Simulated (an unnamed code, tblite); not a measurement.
# CrCl2: spin-state energies by level

Is the quintet the ground state of CrCl2? Other spin states are computed and compared level by level.

Computed with the unnamed code, Gaussian basis. Level: as each input shows.

The runs, in order: singlet, relaxed (GFN1-xTB, GFN2-xTB, PBE0-D4/def2-TZVP, PBE-D4/def2-TZVP, r2SCAN-D4/def2-TZVP, LC-ωPBE/def2-TZVP, r2SCANh-D4/def2-TZVP, revPBE-D4/def2-TZVP, B3LYP-D4/def2-TZVP, CAM-B3LYP-D4/def2-TZVP, HSE06-D4/def2-TZVP, BHLYP-D4/def2-TZVP, BLYP-D4/def2-TZVP, B97M-V/def2-TZVP, LDA/def2-TZVP, r2SCAN0-D4/def2-TZVP, HF/def2-TZVP, B2PLYP/def2-TZVP, PBE-QIDH/def2-TZVP, ωB97X-V/def2-TZVP, ωB97M-V/def2-TZVP, LC-ωPBE(0.10)/def2-TZVP, LC-ωPBE(0.15)/def2-TZVP, LC-ωPBE(0.20)/def2-TZVP, LC-ωPBE(0.30)/def2-TZVP, CCSD(T)/def2-TZVPP, MP2/def2-TZVP, MP2/def2-QZVPP); triplet, relaxed (GFN1-xTB, GFN2-xTB, PBE0-D4/def2-TZVP, PBE-D4/def2-TZVP, r2SCAN-D4/def2-TZVP, LC-ωPBE/def2-TZVP, r2SCANh-D4/def2-TZVP, revPBE-D4/def2-TZVP, B3LYP-D4/def2-TZVP, CAM-B3LYP-D4/def2-TZVP, HSE06-D4/def2-TZVP, BHLYP-D4/def2-TZVP, BLYP-D4/def2-TZVP, LDA/def2-TZVP, r2SCAN0-D4/def2-TZVP, HF/def2-TZVP, B2PLYP/def2-TZVP, PBE-QIDH/def2-TZVP, ωB97M-V/def2-TZVP, LC-ωPBE(0.10)/def2-TZVP, LC-ωPBE(0.15)/def2-TZVP, LC-ωPBE(0.20)/def2-TZVP, LC-ωPBE(0.30)/def2-TZVP, MP2/def2-TZVP, RPA/def2-TZVP, MP2/def2-QZVPP); broken-symmetry singlet, at the geometry of the singlet (PBE0-D4/def2-TZVP, PBE-D4/def2-TZVP, r2SCAN-D4/def2-TZVP); the quintet's energies come from earlier runs.

4 further runs of the same task are left out: 1 for a known fault of the program, 3 that didn't finish.

## Step 1: The geometry

The geometry is that of the quintet, from an earlier relaxation (PBE-D4/def2-TZVP).

3 atoms, charge 0, spin multiplicity 5.

Atoms are counted from 1 here; the program's logs count them from 0.

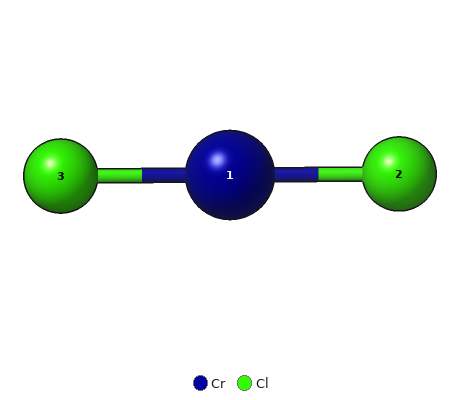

The geometry (chromium blue, chlorine green); atoms are numbered from 1 in the order of the file.

Formally the metal is d4. No spin-orbit coupling is included.

## Step 2: Relaxing the singlet

File in.yaml:

```yaml
crystal:
  periodic: [false, false, false]
  atoms:
    - {symbol: Cr, position_ang: [0.000081, 0.000046, -0.000002]}
    - {symbol: Cl, position_ang: [-0.015944, -0.020047, 2.173319]}
    - {symbol: Cl, position_ang: [0.015862, 0.020001, -2.173327]}
basis:
  gaussian: {orbitals: def2-TZVP}
hamiltonian: {xc: pbe, dispersion: d4}
scf: {lower_state_search: "off"}
output: {orbitals: {seedname: orbitals}}
relax: {f_tol: 0.02, max_steps: 100}
```

The run is started by

```bash
dft run in.yaml --threads 2 --pin off --events-out ev --progress --plain --max-ram 4352MiB
```

Standard output, shortened:

```text
Functional definition: PBE
  name "PBE"
  cite "Perdew, Burke & Ernzerhof, Phys. Rev. Lett. 77, 3865 (1996) doi:10.1103/PhysRevLett.77.3865"
  parent pbe
[...]
941 factors; their error is unknown
[...]
mean field -53451.16894345 eV, -1964.2942281680 hartree, gradient 1.2e-6 eV, S^2 0.000000; 0 other end points of the search recorded, 0 dependent functions left out
[...]
reference -53451.16898748 eV, -1964.2942297862 hartree; 29, 29 occupied and 90, 90 virtual orbitals, 941 factors
relax step   1: F+E_penalty+E_count = -53451.24782898 eV  Δ(F+E_penalty+E_count) = +0.000e0 eV  max|allowed force component| = 1.029e0 eV/Å  Δτ_max = 0.0000 Å  (43 SCF iters, accepted)
[...]
relax step  11: F+E_penalty+E_count = -53451.37019551 eV  Δ(F+E_penalty+E_count) = -1.001e-3 eV  max|allowed force component| = 3.889e-3 eV/Å  Δτ_max = 0.0120 Å  (26 SCF iters, accepted)
Total energy: -53451.37024018 eV, -1964.3016256867 hartree
Atom 0 at     0.406725     0.230042     0.005093 Å, force    -0.003559    -0.002013    -0.000045 eV/Å
Atom 1 at    -0.217795    -0.133193     1.969785 Å, force     0.001808     0.001042    -0.003844 eV/Å
Atom 2 at    -0.188931    -0.096849    -1.974888 Å, force     0.001751     0.000971     0.003889 eV/Å
Dipole moment:     0.199097     0.112608     0.002494 e Å
Checks for a lower state left out: stability, starts, cluster_reference, orbital_swaps, neighbouring_geometries, increment
```

Wall time 8 s (2 threads of Intel Xeon 6975P-C, shared host).

Along the way: (the energy doesn't fall at every step)

```
step  energy from step 1 (eV)  largest force component (eV/Å)
   1                   0.0000                          1.0294
   2                  -0.0738                          0.2679
   3                  -0.0781                          0.0416
   4                  -0.0782                          0.0033
   5                  -0.0786                          0.0143
   6                  -0.0798                          0.0329
   7                  -0.1020                          0.0861
   8                  -0.0956                          0.5952
   9                  -0.1154                          0.0572
  10                  -0.1214                          0.1195
  11                  -0.1224                          0.0039
```

The force was under the threshold of 0.02 eV/Å already at step 4, but the program went on to step 11.

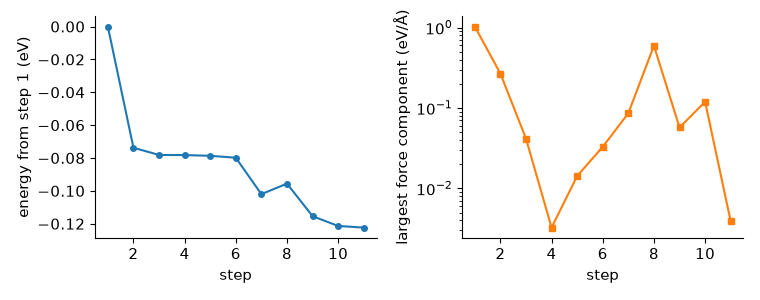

Energy and force, step by step.

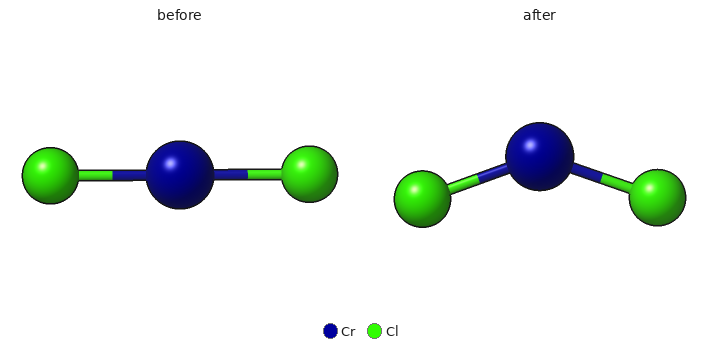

Before and after, at one scale.

Close pairs (by a distance rule), those that changed most:

```
   bond  before (Å)  after (Å)  change (Å)
Cr1–Cl3       2.173      2.093      -0.080
Cr1–Cl2       2.173      2.093      -0.080
```

## Step 3: Singlet, GFN1-xTB

Tight binding, by tblite at 300 K electronic temperature and without a spin-polarisation term:

```python
tblite.interface.Calculator('GFN1-xTB', numbers, positions, charge=0, uhf=0).singlepoint()
```

Energy -282.0942 eV, HOMO -11.19 eV, LUMO -10.96 eV.

## Step 4: Singlet, GFN2-xTB

Tight binding, by tblite at 300 K electronic temperature and without a spin-polarisation term:

```python
tblite.interface.Calculator('GFN2-xTB', numbers, positions, charge=0, uhf=0).singlepoint()
```

Energy -303.4045 eV, HOMO -8.80 eV, LUMO -8.42 eV.

## Step 5: Singlet, PBE0-D4/def2-TZVP

start.molden holds the orbitals of an earlier run on this state, given as this run's starting guess.

File in.yaml:

```yaml
crystal:
  periodic: [false, false, false]
  atoms:
    - {symbol: Cr, position_ang: [0.406725, 0.230042, 0.005093]}
    - {symbol: Cl, position_ang: [-0.217795, -0.133193, 1.969785]}
    - {symbol: Cl, position_ang: [-0.188931, -0.096849, -1.974888]}
basis:
  gaussian: {orbitals: def2-TZVP, initial_orbitals: start.molden}
hamiltonian: {xc: pbe0, dispersion: d4}
output: {orbitals: {seedname: orbitals}}
```

Same command.

Standard output, shortened:

```text
Functional definition: PBE0
  name "PBE0"
  cite "Adamo & Barone, J. Chem. Phys. 110, 6158 (1999) doi:10.1063/1.478522"
  cite "Perdew, Burke & Ernzerhof, Phys. Rev. Lett. 77, 3865 (1996) doi:10.1103/PhysRevLett.77.3865"
  parent pbe
[...]
1025 factors; their error is unknown
[...]
mean field -53453.27433103 eV, -1964.3715997347 hartree, gradient 8.1e-6 eV, S^2 0.000000; 4 other end points of the search recorded, 0 dependent functions left out
reference -53453.27436417 eV, -1964.3716009526 hartree; 29, 29 occupied and 90, 90 virtual orbitals, 1025 factors
Total energy: -53453.34642007 eV, -1964.3742489580 hartree
```

Wall time 6.5 s (2 threads of Intel Xeon 6975P-C, shared host).

HOMO -6.97 eV, LUMO -3.51 eV.

## Step 6: Singlet, PBE-D4/def2-TZVP

in.yaml: that of step 5 with these lines changed.

```diff
@@ -8,3 +8,4 @@
   gaussian: {orbitals: def2-TZVP, initial_orbitals: start.molden}
-hamiltonian: {xc: pbe0, dispersion: d4}
+hamiltonian: {xc: pbe, dispersion: d4}
+scf: {omitted_lower_state_checks: [starts]}
 output: {orbitals: {seedname: orbitals}}
```

Launched as before.

Standard output, shortened:

```text
Functional definition: PBE
  name "PBE"
  cite "Perdew, Burke & Ernzerhof, Phys. Rev. Lett. 77, 3865 (1996) doi:10.1103/PhysRevLett.77.3865"
  parent pbe
[...]
941 factors; their error is unknown
[...]
mean field -53451.28595216 eV, -1964.2985281588 hartree, gradient 3.8e-7 eV, S^2 0.000000; 0 other end points of the search recorded, 0 dependent functions left out
reference -53451.28599683 eV, -1964.2985298004 hartree; 29, 29 occupied and 90, 90 virtual orbitals, 941 factors
Total energy: -53451.37024018 eV, -1964.3016256866 hartree
Checks for a lower state left out: starts
```

Run time: 2.1 s. Hardware: 2 threads of Intel Xeon 6975P-C, shared host.

HOMO -5.18 eV, LUMO -5.33 eV. Doubts: an empty level lies below a filled one.

## Step 7: Singlet, r2SCAN-D4/def2-TZVP

in.yaml: that of step 6 with these lines changed.

```diff
@@ -8,3 +8,3 @@
   gaussian: {orbitals: def2-TZVP, initial_orbitals: start.molden}
-hamiltonian: {xc: pbe, dispersion: d4}
+hamiltonian: {xc: r2scan, dispersion: d4}
 scf: {omitted_lower_state_checks: [starts]}
```

Launched as before.

Standard output, shortened:

```text
Functional definition: r2SCAN
  name "r2SCAN"
  cite "Furness, Kaplan, Ning, Perdew & Sun, J. Phys. Chem. Lett. 11, 8208 (2020) doi:10.1021/acs.jpclett.0c02405"
  cite "Furness, Kaplan, Ning, Perdew & Sun, J. Phys. Chem. Lett. 11, 9248 (2020) doi:10.1021/acs.jpclett.0c03077"
  parent r2scan
[...]
941 factors; their error is unknown
[...]
mean field -53465.12712221 eV, -1964.8071817766 hartree, gradient 3.3e-6 eV, S^2 0.000000; 0 other end points of the search recorded, 0 dependent functions left out
reference -53465.12713651 eV, -1964.8071823021 hartree; 29, 29 occupied and 90, 90 virtual orbitals, 941 factors
Total energy: -53465.14485137 eV, -1964.8078333111 hartree
Checks for a lower state left out: starts
```

Run time: 5.5 s. Hardware: 2 threads of Intel Xeon 6975P-C, shared host.

Report: HOMO -5.52 eV, LUMO -5.00 eV.

## Step 8: Singlet, LC-ωPBE/def2-TZVP

in.yaml: that of step 7 with these lines changed.

```diff
@@ -8,3 +8,3 @@
   gaussian: {orbitals: def2-TZVP, initial_orbitals: start.molden}
-hamiltonian: {xc: r2scan, dispersion: d4}
+hamiltonian: {xc: {name: LC-wPBE}}
 scf: {omitted_lower_state_checks: [starts]}
```

Launched as before.

Standard output, shortened:

```text
Functional definition: LC-wPBE
  name "LC-wPBE"
  cite "Vydrov & Scuseria, J. Chem. Phys. 125, 234109 (2006) doi:10.1063/1.2409292"
  cite "Heyd & Scuseria, J. Chem. Phys. 120, 7274 (2004) doi:10.1063/1.1668634"
  cite "Ernzerhof & Perdew, J. Chem. Phys. 109, 3313 (1998) doi:10.1063/1.476928"
  cite "Perdew, Burke & Ernzerhof, Phys. Rev. Lett. 77, 3865 (1996) doi:10.1103/PhysRevLett.77.3865"
  parent pbe
[...]
941 factors; their error is unknown
228 factors; integrals over basis functions are off by at most 6.1e-5 eV
[...]
mean field -53455.24230651 eV, -1964.4439214995 hartree, gradient 7.6e-6 eV, S^2 0.000000; 0 other end points of the search recorded, 0 dependent functions left out
reference -53455.24230651 eV, -1964.4439214997 hartree; 29, 29 occupied and 90, 90 virtual orbitals, 941 factors
Total energy: -53455.24230651 eV, -1964.4439214997 hartree
Checks for a lower state left out: starts
```

Wall time 3.3 s (2 threads of Intel Xeon 6975P-C, shared host).

Report: HOMO -9.85 eV, LUMO -1.12 eV.

## Step 9: Singlet, r2SCANh-D4/def2-TZVP

in.yaml: that of step 8 with these lines changed.

```diff
@@ -8,3 +8,3 @@
   gaussian: {orbitals: def2-TZVP, initial_orbitals: start.molden}
-hamiltonian: {xc: {name: LC-wPBE}}
+hamiltonian: {xc: {name: r2SCANh}, dispersion: d4}
 scf: {omitted_lower_state_checks: [starts]}
```

The command is unchanged.

Standard output, shortened:

```text
Functional definition: r2SCANh
  name "r2SCANh"
  cite "Bursch, Neugebauer, Ehlert & Grimme, J. Chem. Phys. 156, 134105 (2022) doi:10.1063/5.0086040"
  cite "Furness, Kaplan, Ning, Perdew & Sun, J. Phys. Chem. Lett. 11, 8208 (2020) doi:10.1021/acs.jpclett.0c02405"
  cite "Furness, Kaplan, Ning, Perdew & Sun, J. Phys. Chem. Lett. 11, 9248 (2020) doi:10.1021/acs.jpclett.0c03077"
  parent r2scan
[...]
953 factors; their error is unknown
[...]
mean field -53464.55587440 eV, -1964.7861888067 hartree, gradient 5.7e-6 eV, S^2 0.000000; 0 other end points of the search recorded, 0 dependent functions left out
reference -53464.55588742 eV, -1964.7861892852 hartree; 29, 29 occupied and 90, 90 virtual orbitals, 953 factors
Total energy: -53464.57583125 eV, -1964.7869222072 hartree
Checks for a lower state left out: starts
```

Run time: 6.5 s. Hardware: 2 threads of Intel Xeon 6975P-C, shared host.

From the report: HOMO -6.20 eV, LUMO -4.32 eV.

## Step 10: Singlet, revPBE-D4/def2-TZVP

in.yaml: that of step 9 with these lines changed.

```diff
@@ -8,3 +8,3 @@
   gaussian: {orbitals: def2-TZVP, initial_orbitals: start.molden}
-hamiltonian: {xc: {name: r2SCANh}, dispersion: d4}
+hamiltonian: {xc: {name: revPBE}, dispersion: d4}
 scf: {omitted_lower_state_checks: [starts]}
```

The command is unchanged.

Standard output, shortened:

```text
Functional definition: revPBE
  name "revPBE"
  cite "Zhang & Yang, Phys. Rev. Lett. 80, 890 (1998) doi:10.1103/PhysRevLett.80.890"
  cite "Perdew, Burke & Ernzerhof, Phys. Rev. Lett. 77, 3865 (1996) doi:10.1103/PhysRevLett.77.3865"
[...]
941 factors; their error is unknown
[...]
mean field -53460.39278603 eV, -1964.6331981310 hartree, gradient 2.7e-6 eV, S^2 0.000000; 0 other end points of the search recorded, 0 dependent functions left out
reference -53460.39284156 eV, -1964.6332001715 hartree; 29, 29 occupied and 90, 90 virtual orbitals, 941 factors
Total energy: -53460.58412116 eV, -1964.6402295672 hartree
Checks for a lower state left out: starts
```

Run time: 2.1 s. Hardware: 2 threads of Intel Xeon 6975P-C, shared host.

HOMO -5.12 eV, LUMO -5.22 eV. Doubts: an empty level lies below a filled one.

## Step 11: Singlet, B3LYP-D4/def2-TZVP

in.yaml: that of step 10 with these lines changed.

```diff
@@ -8,3 +8,3 @@
   gaussian: {orbitals: def2-TZVP, initial_orbitals: start.molden}
-hamiltonian: {xc: {name: revPBE}, dispersion: d4}
+hamiltonian: {xc: {name: B3LYP}, dispersion: d4}
 scf: {omitted_lower_state_checks: [starts]}
```

Launched as before.

Standard output, shortened:

```text
Functional definition: B3LYP
  name "B3LYP"
  cite "Stephens, Devlin, Chabalowski & Frisch, J. Phys. Chem. 98, 11623 (1994) doi:10.1021/j100096a001"
  cite "Becke, Phys. Rev. A 38, 3098 (1988) doi:10.1103/PhysRevA.38.3098"
  cite "Lee, Yang & Parr, Phys. Rev. B 37, 785 (1988) doi:10.1103/PhysRevB.37.785"
  cite "Vosko, Wilk & Nusair, Can. J. Phys. 58, 1200 (1980) doi:10.1139/p80-159"
[...]
1012 factors; their error is unknown
[...]
mean field -53469.13015871 eV, -1964.9542906546 hartree, gradient 5.8e-6 eV, S^2 0.000000; 0 other end points of the search recorded, 0 dependent functions left out
reference -53469.13039020 eV, -1964.9542991616 hartree; 29, 29 occupied and 90, 90 virtual orbitals, 1012 factors
Total energy: -53469.27032263 eV, -1964.9594415835 hartree
Checks for a lower state left out: starts
```

It took 3.4 s on 2 threads of Intel Xeon 6975P-C, shared host.

From the report: HOMO -6.72 eV, LUMO -3.87 eV.

## Step 12: Singlet, CAM-B3LYP-D4/def2-TZVP

in.yaml: that of step 11 with these lines changed.

```diff
@@ -8,3 +8,3 @@
   gaussian: {orbitals: def2-TZVP, initial_orbitals: start.molden}
-hamiltonian: {xc: {name: B3LYP}, dispersion: d4}
+hamiltonian: {xc: {name: CAM-B3LYP}, dispersion: d4}
 scf: {omitted_lower_state_checks: [starts]}
```

The command is unchanged.

Standard output, shortened:

```text
Functional definition: CAM-B3LYP
  name "CAM-B3LYP"
  cite "Yanai, Tew & Handy, Chem. Phys. Lett. 393, 51 (2004) doi:10.1016/j.cplett.2004.06.011"
  cite "Iikura, Tsuneda, Yanai & Hirao, J. Chem. Phys. 115, 3540 (2001) doi:10.1063/1.1383587"
  cite "Becke, Phys. Rev. A 38, 3098 (1988) doi:10.1103/PhysRevA.38.3098"
  cite "Lee, Yang & Parr, Phys. Rev. B 37, 785 (1988) doi:10.1103/PhysRevB.37.785"
[...]
1012 factors; their error is unknown
188 factors; integrals over basis functions are off by at most 5.4e-5 eV
[...]
mean field -53469.69154524 eV, -1964.9749212289 hartree, gradient 5.0e-6 eV, S^2 0.000000; 0 other end points of the search recorded, 0 dependent functions left out
reference -53469.69165807 eV, -1964.9749253754 hartree; 29, 29 occupied and 90, 90 virtual orbitals, 1012 factors
Total energy: -53469.76772196 eV, -1964.9777206719 hartree
Checks for a lower state left out: starts
```

Wall time 4.8 s (2 threads of Intel Xeon 6975P-C, shared host).

Report: HOMO -8.55 eV, LUMO -2.22 eV.

## Step 13: Singlet, HSE06-D4/def2-TZVP

in.yaml: that of step 12 with these lines changed.

```diff
@@ -8,3 +8,3 @@
   gaussian: {orbitals: def2-TZVP, initial_orbitals: start.molden}
-hamiltonian: {xc: {name: CAM-B3LYP}, dispersion: d4}
+hamiltonian: {xc: hse06, dispersion: d4}
 scf: {omitted_lower_state_checks: [starts]}
```

Launched as before.

Standard output, shortened:

```text
Functional definition: HSE06
  name "HSE06"
  cite "Heyd, Scuseria & Ernzerhof, J. Chem. Phys. 118, 8207 (2003) doi:10.1063/1.1564060"
  cite "Krukau, Vydrov, Izmaylov & Scuseria, J. Chem. Phys. 125, 224106 (2006) doi:10.1063/1.2404663"
  cite "Heyd & Scuseria, J. Chem. Phys. 120, 7274 (2004) doi:10.1063/1.1668634"
  cite "Ernzerhof & Perdew, J. Chem. Phys. 109, 3313 (1998) doi:10.1063/1.476928"
[...]
1025 factors; their error is unknown
64 factors; integrals over basis functions are off by at most 6.2e-6 eV
[...]
mean field -53452.65061854 eV, -1964.3486787233 hartree, gradient 9.8e-6 eV, S^2 0.000000; 0 other end points of the search recorded, 0 dependent functions left out
reference -53452.65066273 eV, -1964.3486803473 hartree; 29, 29 occupied and 90, 90 virtual orbitals, 1025 factors
Total energy: -53452.71966160 eV, -1964.3512160092 hartree
Checks for a lower state left out: starts
```

Run time: 3.7 s. Hardware: 2 threads of Intel Xeon 6975P-C, shared host.

From the report: HOMO -6.55 eV, LUMO -3.90 eV.

## Step 14: Singlet, BHLYP-D4/def2-TZVP

in.yaml: that of step 13 with these lines changed.

```diff
@@ -8,3 +8,3 @@
   gaussian: {orbitals: def2-TZVP, initial_orbitals: start.molden}
-hamiltonian: {xc: hse06, dispersion: d4}
+hamiltonian: {xc: {name: BHLYP}, dispersion: d4}
 scf: {omitted_lower_state_checks: [starts]}
```

The command is unchanged.

Standard output, shortened:

```text
Functional definition: BHLYP
  name "BHLYP"
  cite "Becke, J. Chem. Phys. 98, 1372 (1993) doi:10.1063/1.464304"
  cite "Becke, Phys. Rev. A 38, 3098 (1988) doi:10.1103/PhysRevA.38.3098"
  cite "Lee, Yang & Parr, Phys. Rev. B 37, 785 (1988) doi:10.1103/PhysRevB.37.785"
[...]
1128 factors; their error is unknown
[...]
mean field -53466.53624825 eV, -1964.8589662033 hartree, gradient 6.5e-6 eV, S^2 0.000000; 0 other end points of the search recorded, 0 dependent functions left out
reference -53466.53640333 eV, -1964.8589719025 hartree; 29, 29 occupied and 90, 90 virtual orbitals, 1128 factors
Total energy: -53466.67080573 eV, -1964.8639110996 hartree
Checks for a lower state left out: starts
```

Run time: 4 s. Hardware: 2 threads of Intel Xeon 6975P-C, shared host.

Report: HOMO -8.77 eV, LUMO -1.52 eV.

## Step 15: Singlet, BLYP-D4/def2-TZVP

in.yaml: that of step 14 with these lines changed.

```diff
@@ -8,3 +8,3 @@
   gaussian: {orbitals: def2-TZVP, initial_orbitals: start.molden}
-hamiltonian: {xc: {name: BHLYP}, dispersion: d4}
+hamiltonian: {xc: {name: BLYP}, dispersion: d4}
 scf: {omitted_lower_state_checks: [starts]}
```

Launched as before.

Standard output, shortened:

```text
Functional definition: BLYP
  name "BLYP"
  cite "Becke, Phys. Rev. A 38, 3098 (1988) doi:10.1103/PhysRevA.38.3098"
  cite "Lee, Yang & Parr, Phys. Rev. B 37, 785 (1988) doi:10.1103/PhysRevB.37.785"
[...]
941 factors; their error is unknown
[...]
mean field -53469.18545581 eV, -1964.9563227856 hartree, gradient 9.8e-6 eV, S^2 0.000000; 0 other end points of the search recorded, 0 dependent functions left out
reference -53469.18576010 eV, -1964.9563339679 hartree; 29, 29 occupied and 90, 90 virtual orbitals, 941 factors
Total energy: -53469.36364563 eV, -1964.9628711404 hartree
Checks for a lower state left out: starts
```

Wall time 2.3 s (2 threads of Intel Xeon 6975P-C, shared host).

Report: HOMO -5.13 eV, LUMO -5.12 eV.

## Step 16: Singlet, B97M-V/def2-TZVP

in.yaml: that of step 15 with these lines changed.

```diff
@@ -8,3 +8,3 @@
   gaussian: {orbitals: def2-TZVP, initial_orbitals: start.molden}
-hamiltonian: {xc: {name: BLYP}, dispersion: d4}
+hamiltonian: {xc: {name: B97M-V}}
 scf: {omitted_lower_state_checks: [starts]}
```

Same command.

Standard output, shortened:

```text
Functional definition: B97M-V
  name "B97M-V"
  cite "Mardirossian & Head-Gordon, J. Chem. Phys. 142, 074111 (2015) doi:10.1063/1.4907719"
  cite "Becke, J. Chem. Phys. 107, 8554 (1997) doi:10.1063/1.475007"
  cite "Vydrov & Van Voorhis, J. Chem. Phys. 133, 244103 (2010) doi:10.1063/1.3521275"
  # Of w^i u^j: cxij and so on, Table III.
[...]
  gx(w, u) = cx00 + cx01*u + cx02*u^2 + (cx10 + cx11*u)*w
[...]
      + integral(e_c_pw_mod_opposite_spin*gos(b97_w_opposite, b97_u_opposite)) + vv10(b, c)
[...]
941 factors; their error is unknown
[...]
mean field -53454.54203836 eV, -1964.4181871197 hartree, gradient 9.8e-6 eV, S^2 0.000000; 0 other end points of the search recorded, 0 dependent functions left out
reference -53454.54210275 eV, -1964.4181894861 hartree; 29, 29 occupied and 90, 90 virtual orbitals, 941 factors
Total energy: -53454.54210275 eV, -1964.4181894861 hartree
Checks for a lower state left out: starts
```

It took 9.5 s on 2 threads of Intel Xeon 6975P-C, shared host.

Report: HOMO -5.72 eV, LUMO -4.67 eV.

## Step 17: Singlet, LDA/def2-TZVP

in.yaml: that of step 16 with these lines changed.

```diff
@@ -8,3 +8,3 @@
   gaussian: {orbitals: def2-TZVP, initial_orbitals: start.molden}
-hamiltonian: {xc: {name: B97M-V}}
+hamiltonian: {xc: lda}
 scf: {omitted_lower_state_checks: [starts]}
```

Same command.

Standard output, shortened:

```text
Functional definition: SPW92
  name "SPW92"
  cite "Dirac, Proc. Camb. Phil. Soc. 26, 376 (1930) doi:10.1017/S0305004100016108"
  cite "Slater, Phys. Rev. 81, 385 (1951) doi:10.1103/PhysRev.81.385"
  cite "Perdew & Wang, Phys. Rev. B 45, 13244 (1992) doi:10.1103/PhysRevB.45.13244"
[...]
941 factors; their error is unknown
[...]
mean field -53325.67190070 eV, -1959.6822969119 hartree, gradient 5.7e-6 eV, S^2 0.000000; 0 other end points of the search recorded, 0 dependent functions left out
reference -53325.67194316 eV, -1959.6822984724 hartree; 29, 29 occupied and 90, 90 virtual orbitals, 941 factors
Total energy: -53325.67194316 eV, -1959.6822984724 hartree
Checks for a lower state left out: starts
```

Wall time 1.2 s (2 threads of Intel Xeon 6975P-C, shared host).

Report: HOMO -5.30 eV, LUMO -5.71 eV. Doubts: an empty level lies below a filled one.

[end of part 1 of 4]
